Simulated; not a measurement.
```
W O C
1.0
     6.31906    0.00000    0.00000
     0.00000    6.31906    0.00000
     0.00000    0.00000   23.69175
W O C
16 1 1
Cartesian
  1.5798 1.5798 4.0001
  1.5798 4.7393 4.0001
  4.7393 1.5798 4.0001
  4.7393 4.7393 4.0001
  0.0000 0.0000 5.5799
  0.0000 3.1595 5.5799
  3.1595 0.0000 5.5799
  3.1595 3.1595 5.5799
  1.5798 1.5798 7.2343
  1.5798 4.7393 7.2343
  4.7393 1.5798 7.2343
  4.7393 4.7393 7.2343
  0.0000 0.0000 8.6418
  0.0000 3.1595 8.6418
  3.1595 0.0000 8.6418
  3.1595 3.1595 8.6418
  1.1848 1.1848 11.9418
  1.1848 1.1848 13.0918
```

A point of a scan over the structure, not its minimum; not relaxed (largest force 1.8 eV/Å); PAW files of the earlier set (soft_1).

Computed with DFT PBE+D3(BJ), scalar-relativistic, plane waves, PAW.

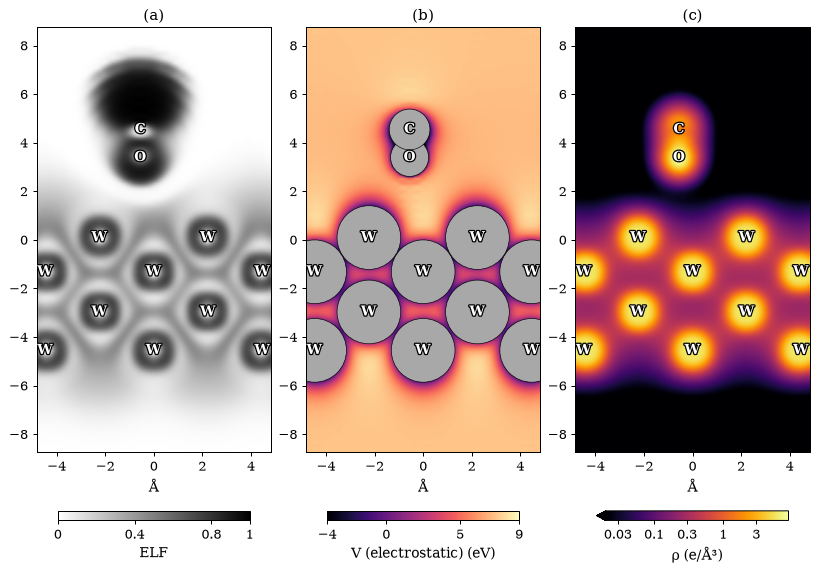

W$_{16}$CO (slab). (a) ELF; (b) electrostatic potential energy of an electron; (c) valence electron density on the (11̄0) plane of the calculation cell, a cut from vacuum to vacuum. Grey discs cover the atomic cores in the potential map.

Read the bonding off the picture.

- The section cuts through W, O and C sites.
- C–O (1.15 Å): ρ is about 4 e/Å³ halfway; the ELF peaks at about 0.85 between the atoms.
- W–W (2.64 Å): ρ is about 0.51 e/Å³ halfway; the ELF is about 0.40 at the midpoint.
- W–W (2.74 Å): ρ is about 0.44 e/Å³ halfway; the ELF is about 0.45 at the midpoint.
- W–W (2.78 Å): ρ is about 0.38 e/Å³ halfway; the ELF is about 0.35 at the midpoint.
- The density dies away to nearly zero in the vacuum.
- The ELF also peaks beside O, away from the bonds: lone-pair regions.
- The features right at W lie inside the PAW spheres, where the map follows smoothed inner orbitals and isn't to be read closely.

Run time: the PBE+D3(BJ) single point behind this (18 atoms in its input) took 78 s of wall time on 4 threads of Arm Neoverse N1, with a peak memory of 2.8 GiB. Launch command: `dft run input.yaml --threads 4 --pin off --max-ram 12288MiB --backend cpu --events-out ev --progress --plain --runs-dir out`. The host was shared with other jobs. The program was a development build.
